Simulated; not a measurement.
**C2H7FSi: single points with varied inputs**

Aim: run C2H7FSi under a spread of inputs, and see what each costs and gives.

Program: an electronic-structure code, Gaussian basis. Level of theory: the settings change from run to run. These are calculated values, not measurements.

**1. The relaxed structure**

The geometry comes from an earlier relaxation with PBE0-D4 in a triple-zeta def2 set; it is a stationary point, not always the lowest conformer.

SMILES `CC(F)[SiH3]`, 11 atoms, charge 0, spin multiplicity 1.

Atoms are counted from 1 here; the program's logs count them from 0.

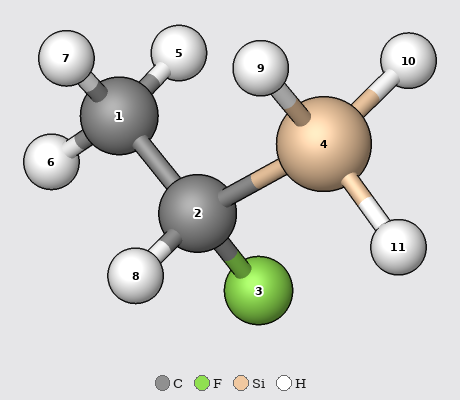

The geometry (carbon grey, fluorine green, silicon light orange, hydrogen white); atoms are numbered from 1 in the order of the file.

Geometry (Å):

```tsv
atom	x (Å)	y (Å)	z (Å)
C1	-0.79310	1.16894	0.05092
C2	-0.55556	-0.30817	0.25193
F3	-1.44776	-1.02703	-0.55651
Si4	1.20627	-0.88179	-0.17710
H5	-0.57829	1.46705	-0.97773
H6	-1.83198	1.42379	0.27448
H7	-0.14833	1.74777	0.71740
H8	-0.78694	-0.58377	1.28836
H9	2.16602	-0.19364	0.72865
H10	1.51243	-0.51971	-1.58519
H11	1.32265	-2.35043	0.00539
```

**2. B2PLYP/x2c-TZVPPall**

Options: atoms shaken by 0.15 Å.

in.yaml

```yaml
crystal:
  periodic: [false, false, false]
  atoms:
    - {symbol: C, position_ang: [-0.787173, 1.227151, 0.182528]}
    - {symbol: C, position_ang: [-0.697357, -0.520092, 0.343929]}
    - {symbol: F, position_ang: [-1.394329, -0.806785, -0.776475]}
    - {symbol: Si, position_ang: [0.894668, -0.724344, -0.321385]}
    - {symbol: H, position_ang: [-0.491662, 1.581573, -1.130015]}
    - {symbol: H, position_ang: [-1.665633, 1.540330, -0.013052]}
    - {symbol: H, position_ang: [-0.154203, 1.789197, 0.835129]}
    - {symbol: H, position_ang: [-0.693214, -0.489971, 0.914820]}
    - {symbol: H, position_ang: [2.235060, -0.446546, 0.662810]}
    - {symbol: H, position_ang: [1.433613, -0.294497, -1.652963]}
    - {symbol: H, position_ang: [1.385191, -2.510205, -0.070624]}
basis:
  gaussian: {orbitals: x2c-TZVPPall}
hamiltonian: {xc: {name: B2PLYP}}
```

The run is started by

```sh
> dft run in.yaml --threads 2 --pin off --events-out ev --progress --plain --max-ram 4352MiB
```

Output:

```text
Functional definition: B2PLYP
  name "B2PLYP"
  cite "Grimme, J. Chem. Phys. 124, 034108 (2006) doi:10.1063/1.2148954"
  cite "Becke, Phys. Rev. A 38, 3098 (1988) doi:10.1103/PhysRevA.38.3098"
  cite "Lee, Yang & Parr, Phys. Rev. B 37, 785 (1988) doi:10.1103/PhysRevB.37.785"
  parameter a = 0.53
  parameter c = 0.27
  exchange = (1 - a)*b88_x + a*exact_x
  correlation = (1 - c)*lyp_c + c*(mp2_os + mp2_ss)
1351 factors; integrals over basis functions are off by at most 1.1e-3 eV
mean field evaluation 1: about -12765.3581 eV, gradient 4.6e1 eV
mean field evaluation 2: about -12765.4826 eV, gradient 4.6e1 eV
mean field evaluation 4: about -12769.9062 eV, gradient 5.1e0 eV
mean field evaluation 8: about -12769.9615 eV, gradient 5.1e-1 eV
mean field evaluation 16: about -12769.9620 eV, gradient 1.6e-4 eV
mean field -12769.96199817 eV, -469.2874476416 hartree, gradient 6.5e-6 eV, S^2 0.000000; 0 other end points of the search recorded, 0 dependent functions left out
8 core orbitals not correlated: weight in the atoms' cores, before any rotation towards them, 1.000 or more for the frozen orbitals, at most 0.000 for the correlated occupied ones
reference -12769.96216414 eV, -469.2874537410 hartree; 13, 13 occupied and 212, 212 virtual orbitals, 1351 factors
second order -24.52161955 eV of doubles, -0.00000000 eV of singles
Total energy: -12776.58300142 eV, -469.5307650232 hartree
Relativity: scalar
```

Run time: 8.5 s. Hardware: 2 threads of Arm Neoverse V1, shared host; peak memory 0.55 GiB.

**3. B3LYP5/x2c-TZVPPall**

Set apart from the defaults: charge +1, multiplicity 2, restricted open-shell orbitals, a point charge of 1.00 e beside it.

in.yaml

```yaml
crystal:
  periodic: [false, false, false]
  atoms:
    - {symbol: C, position_ang: [-0.793105, 1.168938, 0.050921]}
    - {symbol: C, position_ang: [-0.555564, -0.308173, 0.251931]}
    - {symbol: F, position_ang: [-1.447763, -1.027027, -0.556506]}
    - {symbol: Si, position_ang: [1.206266, -0.881792, -0.177101]}
    - {symbol: H, position_ang: [-0.578286, 1.467046, -0.977730]}
    - {symbol: H, position_ang: [-1.831984, 1.423788, 0.274479]}
    - {symbol: H, position_ang: [-0.148329, 1.747768, 0.717396]}
    - {symbol: H, position_ang: [-0.786940, -0.583773, 1.288360]}
    - {symbol: H, position_ang: [2.166024, -0.193642, 0.728650]}
    - {symbol: H, position_ang: [1.512430, -0.519708, -1.585186]}
    - {symbol: H, position_ang: [1.322650, -2.350426, 0.005387]}
basis:
  gaussian: {orbitals: x2c-TZVPPall, point_charges: [{charge: 1.00, position_ang: [4.914, -0.891, -0.077]}]}
total_charge: 1
magnetization: {spin_polarized: false, initial_magnetization: 1}
hamiltonian: {xc: {name: B3LYP5}}
output: {forces: true}
```

The command is unchanged.

Output:

```text
Functional definition: B3LYP5
  name "B3LYP5"
  cite "Stephens, Devlin, Chabalowski & Frisch, J. Phys. Chem. 98, 11623 (1994) doi:10.1021/j100096a001"
  cite "Becke, Phys. Rev. A 38, 3098 (1988) doi:10.1103/PhysRevA.38.3098"
  cite "Lee, Yang & Parr, Phys. Rev. B 37, 785 (1988) doi:10.1103/PhysRevB.37.785"
  cite "Vosko, Wilk & Nusair, Can. J. Phys. 58, 1200 (1980) doi:10.1139/p80-159"
  parameter a0 = 0.2
  parameter ax = 0.72
  parameter ac = 0.81
  exchange = (1 - a0 - ax)*slater_x + ax*b88_x + a0*exact_x
  correlation = (1 - ac)*vwn5_c + ac*lyp_c
1231 factors; their error is unknown
mean field evaluation 1: about -12770.7595 eV, gradient 8.3e1 eV
mean field evaluation 2: about -12644.0452 eV, gradient 2.2e2 eV
mean field evaluation 4: about -12785.8561 eV, gradient 3.2e1 eV
mean field evaluation 8: about -12787.6495 eV, gradient 3.6e-1 eV
mean field evaluation 16: about -12787.6507 eV, gradient 8.0e-3 eV
mean field evaluation 32: about -12760.2331 eV, gradient 5.8e1 eV
mean field -12787.65074199 eV, -469.9374969870 hartree, gradient 5.3e-6 eV, S^2 0.750000; 4 other end points of the search recorded, 0 dependent functions left out
the calculation of the forces begins
reference -12787.65100214 eV, -469.9375065476 hartree; 21, 20 occupied and 212, 213 virtual orbitals, 1231 factors
Total energy: -12787.65100214 eV, -469.9375065476 hartree
Relativity: scalar
Atom 0 at    -0.793105     1.168938     0.050921 Å, force     2.167311    -0.279081    -0.264335 eV/Å
Atom 1 at    -0.555564    -0.308173     0.251931 Å, force    -5.691037     1.488695    -0.487639 eV/Å
Atom 2 at    -1.447763    -1.027027    -0.556506 Å, force     1.838417     0.493083     0.996157 eV/Å
Atom 3 at     1.206266    -0.881792    -0.177101 Å, force     2.500105    -1.216137    -0.884606 eV/Å
Atom 4 at    -0.578286     1.467046    -0.977730 Å, force    -0.339386     0.312117    -0.172403 eV/Å
Atom 5 at    -1.831984     1.423788     0.274479 Å, force    -0.598149    -0.313941    -0.031087 eV/Å
Atom 6 at    -0.148329     1.747768     0.717396 Å, force    -0.036393    -0.039369    -0.014988 eV/Å
Atom 7 at    -0.786940    -0.583773     1.288360 Å, force     0.749286    -0.914501     0.409464 eV/Å
Atom 8 at     2.166024    -0.193642     0.728650 Å, force    -0.346883     0.122137     0.070792 eV/Å
Atom 9 at     1.512430    -0.519708    -1.585186 Å, force    -0.364670     0.163484     0.197691 eV/Å
Atom 10 at     1.322650    -2.350426     0.005387 Å, force    -0.394805     0.188896     0.152699 eV/Å
Dipole moment:    -0.269275     0.397034     0.303188 e Å
```

It took 18 s on 2 threads of Arm Neoverse V1, shared host; peak memory 0.85 GiB.

Largest force 5.903 eV/Å.

**4. RPA/def2-mTZVPP**

Options: charge -1, multiplicity 2, correlated electrons set to outside_noble_gas.

Changes to in.yaml since step 3:

```diff
@@ -15,6 +15,6 @@
 basis:
-  gaussian: {orbitals: x2c-TZVPPall, point_charges: [{charge: 1.00, position_ang: [4.914, -0.891, -0.077]}]}
-total_charge: 1
-magnetization: {spin_polarized: false, initial_magnetization: 1}
-hamiltonian: {xc: {name: B3LYP5}}
-output: {forces: true}
+  gaussian: {orbitals: def2-mTZVPP}
+total_charge: -1
+magnetization: {spin_polarized: true, initial_magnetization: 1}
+hamiltonian: {xc: {name: HSE06}}
+correlation: {method: rpa, electrons: outside_noble_gas}
```

The command is unchanged.

Output:

```text
Functional definition: HSE06
  name "HSE06"
  cite "Heyd, Scuseria & Ernzerhof, J. Chem. Phys. 118, 8207 (2003) doi:10.1063/1.1564060"
  cite "Krukau, Vydrov, Izmaylov & Scuseria, J. Chem. Phys. 125, 224106 (2006) doi:10.1063/1.2404663"
  cite "Heyd & Scuseria, J. Chem. Phys. 120, 7274 (2004) doi:10.1063/1.1668634"
  cite "Ernzerhof & Perdew, J. Chem. Phys. 109, 3313 (1998) doi:10.1063/1.476928"
  cite "Perdew, Burke & Ernzerhof, Phys. Rev. Lett. 77, 3865 (1996) doi:10.1103/PhysRevLett.77.3865"
  parent pbe
  parameter a = 0.25
  parameter omega = 0.11/bohr
  # The whole range is PBE's own exchange, as in plane waves. The composition of these papers is wPBEh.
  exchange = pbe_x - a*pbe_x_sr(omega) + a*exact_x_sr(omega)
  correlation = pbe_c
1151 factors; integrals over basis functions are off by at most 1.2e-3 eV
98 factors; integrals over basis functions are off by at most 5.1e-7 eV
mean field evaluation 1: about -12769.7997 eV, gradient 2.6e1 eV
mean field evaluation 2: about -12769.8061 eV, gradient 2.6e1 eV
mean field evaluation 4: about -12772.8243 eV, gradient 4.1e0 eV
mean field evaluation 8: about -12772.8881 eV, gradient 3.8e-1 eV
mean field evaluation 16: about -12772.8889 eV, gradient 1.1e-3 eV
mean field evaluation 32: about -12772.7795 eV, gradient 1.5e0 eV
mean field -12772.88890905 eV, -469.3950096324 hartree, gradient 4.9e-6 eV, S^2 0.751776; 8 other end points of the search recorded, 0 dependent functions left out
8 core orbitals not correlated: weight in the atoms' cores, before any rotation towards them, 1.000 or more for the frozen orbitals, at most 0.000 for the correlated occupied ones
reference -12737.47806834 eV, -468.0936852389 hartree; 14, 13 occupied and 102, 103 virtual orbitals, 1151 factors
Total energy: -12764.29293189 eV, -469.0791132986 hartree
```

Run time: 13 s. Hardware: 2 threads of Arm Neoverse V1, shared host.

⟨S²⟩ 0.752.

**5. PBE0-DH/aug-cc-pVDZ**

This run has multiplicity 3, coordinates scaled by 0.96.

in.yaml

```yaml
crystal:
  periodic: [false, false, false]
  atoms:
    - {symbol: C, position_ang: [-0.761381, 1.122181, 0.048884]}
    - {symbol: C, position_ang: [-0.533341, -0.295846, 0.241854]}
    - {symbol: F, position_ang: [-1.389852, -0.985946, -0.534246]}
    - {symbol: Si, position_ang: [1.158016, -0.846520, -0.170017]}
    - {symbol: H, position_ang: [-0.555155, 1.408364, -0.938621]}
    - {symbol: H, position_ang: [-1.758705, 1.366837, 0.263500]}
    - {symbol: H, position_ang: [-0.142395, 1.677858, 0.688700]}
    - {symbol: H, position_ang: [-0.755462, -0.560422, 1.236825]}
    - {symbol: H, position_ang: [2.079383, -0.185896, 0.699504]}
    - {symbol: H, position_ang: [1.451933, -0.498919, -1.521778]}
    - {symbol: H, position_ang: [1.269744, -2.256409, 0.005171]}
basis:
  gaussian: {orbitals: aug-cc-pVDZ}
magnetization: {spin_polarized: true, initial_magnetization: 2}
hamiltonian: {xc: {name: PBE0-DH}}
```

Launched as before.

Output:

```text
Functional definition: PBE0-DH
  name "PBE0-DH"
  cite "Brémond & Adamo, J. Chem. Phys. 135, 024106 (2011) doi:10.1063/1.3604569"
  cite "Perdew, Burke & Ernzerhof, Phys. Rev. Lett. 77, 3865 (1996) doi:10.1103/PhysRevLett.77.3865"
  parameter a = 1/2
  parameter c = 1/8
  exchange = (1 - a)*pbe_x + a*exact_x
  correlation = (1 - c)*pbe_c + c*(mp2_os + mp2_ss)
1550 factors; integrals over basis functions are off by at most 5.8e-4 eV
mean field evaluation 1: about -12757.7943 eV, gradient 3.0e1 eV
mean field evaluation 2: about -12757.8257 eV, gradient 3.0e1 eV
mean field evaluation 4: about -12762.5759 eV, gradient 2.7e0 eV
mean field evaluation 8: about -12762.7328 eV, gradient 1.1e0 eV
mean field evaluation 16: about -12762.8961 eV, gradient 1.9e-1 eV
mean field evaluation 32: about -12762.9019 eV, gradient 6.6e-4 eV
mean field evaluation 64: about -12762.9015 eV, gradient 8.0e-2 eV
mean field -12762.90193849 eV, -469.0279952339 hartree, gradient 8.9e-6 eV, S^2 2.005470; 8 other end points of the search recorded, 0 dependent functions left out
8 core orbitals not correlated: weight in the atoms' cores, before any rotation towards them, 1.000 or more for the frozen orbitals, at most 0.000 for the correlated occupied ones
reference -12762.90197258 eV, -469.0279964866 hartree; 14, 12 occupied and 137, 139 virtual orbitals, 1550 factors
second order -20.84953207 eV of doubles, -0.00000000 eV of singles
Total energy: -12765.50816409 eV, -469.1237722580 hartree
```

It took 30 s on 2 threads of Arm Neoverse V1, shared host; peak memory 0.54 GiB.

⟨S²⟩ 2.005.

**6. r2SCANh/def2-TZVPP**

Options: density fitting with cc-pVTZ-jkfit, a point charge of 2.00 e beside it, the search for lower states set to full.

in.yaml

```yaml
crystal:
  periodic: [false, false, false]
  atoms:
    - {symbol: C, position_ang: [-0.793105, 1.168938, 0.050921]}
    - {symbol: C, position_ang: [-0.555564, -0.308173, 0.251931]}
    - {symbol: F, position_ang: [-1.447763, -1.027027, -0.556506]}
    - {symbol: Si, position_ang: [1.206266, -0.881792, -0.177101]}
    - {symbol: H, position_ang: [-0.578286, 1.467046, -0.977730]}
    - {symbol: H, position_ang: [-1.831984, 1.423788, 0.274479]}
    - {symbol: H, position_ang: [-0.148329, 1.747768, 0.717396]}
    - {symbol: H, position_ang: [-0.786940, -0.583773, 1.288360]}
    - {symbol: H, position_ang: [2.166024, -0.193642, 0.728650]}
    - {symbol: H, position_ang: [1.512430, -0.519708, -1.585186]}
    - {symbol: H, position_ang: [1.322650, -2.350426, 0.005387]}
basis:
  gaussian: {orbitals: def2-TZVPP, fitting: {mean_field: cc-pVTZ-jkfit}, point_charges: [{charge: 2.00, position_ang: [4.916, 0.519, -0.052]}]}
hamiltonian: {xc: {name: r2SCANh}}
scf: {lower_state_search: full}
output: {forces: true}
```

Launched as before.

Output:

```text
Functional definition: r2SCANh
  name "r2SCANh"
  cite "Bursch, Neugebauer, Ehlert & Grimme, J. Chem. Phys. 156, 134105 (2022) doi:10.1063/5.0086040"
  cite "Furness, Kaplan, Ning, Perdew & Sun, J. Phys. Chem. Lett. 11, 8208 (2020) doi:10.1021/acs.jpclett.0c02405"
  cite "Furness, Kaplan, Ning, Perdew & Sun, J. Phys. Chem. Lett. 11, 9248 (2020) doi:10.1021/acs.jpclett.0c03077"
  parent r2scan
  parameter a = 0.1
  parameter k0 = 0.174
  parameter k1 = 0.065
  parameter a1 = 4.9479
  exchange = (1 - a)*r2scan_x(k0 = k0, k1 = k1, a1 = a1) + a*exact_x
  correlation = r2scan_c
568 factors; integrals over basis functions are off by at most 9.9e-1 eV
mean field evaluation 1: about -12776.3454 eV, gradient 4.9e1 eV
mean field evaluation 2: about -12776.3465 eV, gradient 4.9e1 eV
mean field evaluation 4: about -12781.7359 eV, gradient 8.1e0 eV
mean field evaluation 8: about -12781.8957 eV, gradient 7.2e-2 eV
mean field evaluation 16: about -12781.8958 eV, gradient 4.9e-5 eV
mean field -12781.89578736 eV, -469.7260063054 hartree, gradient 4.9e-5 eV, S^2 0.000000; 0 other end points of the search recorded, 0 dependent functions left out
the calculation of the forces begins
reference -12781.89579896 eV, -469.7260067317 hartree; 21, 21 occupied and 212, 212 virtual orbitals, 568 factors
Total energy: -12781.89579896 eV, -469.7260067317 hartree
Atom 0 at    -0.793105     1.168938     0.050921 Å, force     0.110627     0.140175    -0.135116 eV/Å
Atom 1 at    -0.555564    -0.308173     0.251931 Å, force    -0.646612     0.192258     0.191834 eV/Å
Atom 2 at    -1.447763    -1.027027    -0.556506 Å, force     0.721725     0.118026     0.179891 eV/Å
Atom 3 at     1.206266    -0.881792    -0.177101 Å, force    -1.277893    -0.814027    -0.625507 eV/Å
Atom 4 at    -0.578286     1.467046    -0.977730 Å, force    -0.087050    -0.020089     0.055480 eV/Å
Atom 5 at    -1.831984     1.423788     0.274479 Å, force     0.144112    -0.075393    -0.009211 eV/Å
Atom 6 at    -0.148329     1.747768     0.717396 Å, force    -0.080495    -0.003784     0.032632 eV/Å
Atom 7 at    -0.786940    -0.583773     1.288360 Å, force     0.114239    -0.059124    -0.089984 eV/Å
Atom 8 at     2.166024    -0.193642     0.728650 Å, force     1.216240     0.458153     0.138998 eV/Å
Atom 9 at     1.512430    -0.519708    -1.585186 Å, force     0.383655     0.135487     0.048408 eV/Å
Atom 10 at     1.322650    -2.350426     0.005387 Å, force     0.315496     0.205236     0.068711 eV/Å
Dipole moment:    -0.743408     0.091180     0.167980 e Å
```

Run time: 7 s. Hardware: 2 threads of Arm Neoverse V1, shared host.

Largest force 1.639 eV/Å, dipole 3.69 D.

**7. SVWN5/def2-mTZVP**

Options: charge +1, multiplicity 2.

Changes to in.yaml since step 6:

```diff
@@ -15,5 +15,6 @@
 basis:
-  gaussian: {orbitals: def2-TZVPP, fitting: {mean_field: cc-pVTZ-jkfit}, point_charges: [{charge: 2.00, position_ang: [4.916, 0.519, -0.052]}]}
-hamiltonian: {xc: {name: r2SCANh}}
-scf: {lower_state_search: full}
+  gaussian: {orbitals: def2-mTZVP}
+total_charge: 1
+magnetization: {spin_polarized: true, initial_magnetization: 1}
+hamiltonian: {xc: {name: SVWN5}}
 output: {forces: true}
```

Same command.

Output:

```text
Functional definition: SVWN5
  name "SVWN5"
  cite "Dirac, Proc. Camb. Phil. Soc. 26, 376 (1930) doi:10.1017/S0305004100016108"
  cite "Slater, Phys. Rev. 81, 385 (1951) doi:10.1103/PhysRev.81.385"
  cite "Vosko, Wilk & Nusair, Can. J. Phys. 58, 1200 (1980) doi:10.1139/p80-159"
  exchange = slater_x
  correlation = vwn5_c
1033 factors; their error is unknown
mean field evaluation 1: about -12682.2877 eV, gradient 6.7e1 eV
mean field evaluation 2: about -12435.3599 eV, gradient 2.1e2 eV
mean field evaluation 4: about -12696.3391 eV, gradient 4.8e1 eV
mean field evaluation 8: about -12704.0148 eV, gradient 4.5e-1 eV
mean field evaluation 16: about -12703.9685 eV, gradient 1.3e-2 eV
mean field evaluation 32: about -12703.0536 eV, gradient 7.9e0 eV
mean field -12703.96851412 eV, -466.8622318348 hartree, gradient 2.6e-5 eV, S^2 0.750726; 8 other end points of the search recorded, 0 dependent functions left out
the calculation of the forces begins
reference -12703.96855373 eV, -466.8622332906 hartree; 21, 20 occupied and 79, 80 virtual orbitals, 1033 factors
Total energy: -12703.96855373 eV, -466.8622332906 hartree
Atom 0 at    -0.793105     1.168938     0.050921 Å, force     1.942403    -1.408300     0.067738 eV/Å
Atom 1 at    -0.555564    -0.308173     0.251931 Å, force    -4.891338     1.909566    -0.958789 eV/Å
Atom 2 at    -1.447763    -1.027027    -0.556506 Å, force     1.710249     0.547633     0.942841 eV/Å
Atom 3 at     1.206266    -0.881792    -0.177101 Å, force     2.680049    -1.025284    -0.719573 eV/Å
Atom 4 at    -0.578286     1.467046    -0.977730 Å, force    -0.206403     0.382057    -0.520477 eV/Å
Atom 5 at    -1.831984     1.423788     0.274479 Å, force    -0.793879    -0.134208    -0.029812 eV/Å
Atom 6 at    -0.148329     1.747768     0.717396 Å, force     0.203482     0.153255     0.171014 eV/Å
Atom 7 at    -0.786940    -0.583773     1.288360 Å, force     0.612907    -0.857572     0.687470 eV/Å
Atom 8 at     2.166024    -0.193642     0.728650 Å, force    -0.352354     0.366418     0.358649 eV/Å
Atom 9 at     1.512430    -0.519708    -1.585186 Å, force    -0.432030     0.224542    -0.147298 eV/Å
Atom 10 at     1.322650    -2.350426     0.005387 Å, force    -0.473085    -0.158107     0.148238 eV/Å
Dipole moment:     0.173690     0.351288     0.324946 e Å
```

It took 3.4 s on 2 threads of Arm Neoverse V1, shared host.

Largest force 5.338 eV/Å, ⟨S²⟩ 0.751.

**8. revPBE/def2-SVPD**

This run has charge +1, multiplicity 2, restricted open-shell orbitals, density fitting with cc-pVTZ-jkfit, a point charge of 2.00 e beside it, D3(BJ) dispersion, high accuracy.

Changes to in.yaml since step 7:

```diff
@@ -15,6 +15,7 @@
 basis:
-  gaussian: {orbitals: def2-mTZVP}
+  gaussian: {orbitals: def2-SVPD, fitting: {mean_field: cc-pVTZ-jkfit}, point_charges: [{charge: 2.00, position_ang: [5.087, 0.668, -0.704]}]}
 total_charge: 1
-magnetization: {spin_polarized: true, initial_magnetization: 1}
-hamiltonian: {xc: {name: SVWN5}}
+magnetization: {spin_polarized: false, initial_magnetization: 1}
+hamiltonian: {xc: {name: revPBE}, dispersion: d3bj}
+accuracy: high
 output: {forces: true}
```

Same command.

Output:

```text
Functional definition: revPBE
  name "revPBE"
  cite "Zhang & Yang, Phys. Rev. Lett. 80, 890 (1998) doi:10.1103/PhysRevLett.80.890"
  cite "Perdew, Burke & Ernzerhof, Phys. Rev. Lett. 77, 3865 (1996) doi:10.1103/PhysRevLett.77.3865"
  parameter kappa = 1.245
  parameter beta = 0.06672455060314922
  exchange = pbe_x(kappa = kappa, mu = beta*pi^2/3)
  correlation = pbe_c(beta = beta)
568 factors; integrals over basis functions are off by at most 1.9e-1 eV
mean field evaluation 1: about -12740.2912 eV, gradient 7.9e1 eV
mean field evaluation 2: about -12740.2893 eV, gradient 7.9e1 eV
mean field evaluation 4: about -12747.2094 eV, gradient 6.0e1 eV
mean field evaluation 8: about -12757.9515 eV, gradient 4.5e0 eV
mean field evaluation 16: about -12758.0136 eV, gradient 6.5e-4 eV
mean field evaluation 32: about -12757.3667 eV, gradient 8.8e0 eV
mean field evaluation 64: about -12698.6928 eV, gradient 6.9e1 eV
mean field -12758.01357783 eV, -468.8483512930 hartree, gradient 4.5e-8 eV, S^2 0.750000; 7 other end points of the search recorded, 0 dependent functions left out
the calculation of the forces begins
reference -12758.01358442 eV, -468.8483515352 hartree; 21, 20 occupied and 122, 123 virtual orbitals, 568 factors
Total energy: -12758.52038940 eV, -468.8669762747 hartree
Atom 0 at    -0.793105     1.168938     0.050921 Å, force     2.276063    -0.780275    -0.013327 eV/Å
Atom 1 at    -0.555564    -0.308173     0.251931 Å, force    -4.806068     1.629663    -0.794294 eV/Å
Atom 2 at    -1.447763    -1.027027    -0.556506 Å, force     1.336689     0.113286     0.622127 eV/Å
Atom 3 at     1.206266    -0.881792    -0.177101 Å, force     1.616112    -1.327792    -0.658965 eV/Å
Atom 4 at    -0.578286     1.467046    -0.977730 Å, force    -0.339005     0.511231    -0.786411 eV/Å
Atom 5 at    -1.831984     1.423788     0.274479 Å, force    -1.233191    -0.043703     0.029792 eV/Å
Atom 6 at    -0.148329     1.747768     0.717396 Å, force     0.255229     0.269687     0.367222 eV/Å
Atom 7 at    -0.786940    -0.583773     1.288360 Å, force     0.506853    -0.992107     1.014536 eV/Å
Atom 8 at     2.166024    -0.193642     0.728650 Å, force     0.289942     0.462641     0.315187 eV/Å
Atom 9 at     1.512430    -0.519708    -1.585186 Å, force    -0.051049     0.319583    -0.263374 eV/Å
Atom 10 at     1.322650    -2.350426     0.005387 Å, force    -0.253545    -0.250375     0.193437 eV/Å
Dipole moment:    -0.652735     0.220108     0.379297 e Å
```

Wall time 16 s (2 threads of Arm Neoverse V1, shared host).

Largest force 5.137 eV/Å.

[end of part 1 of 2]
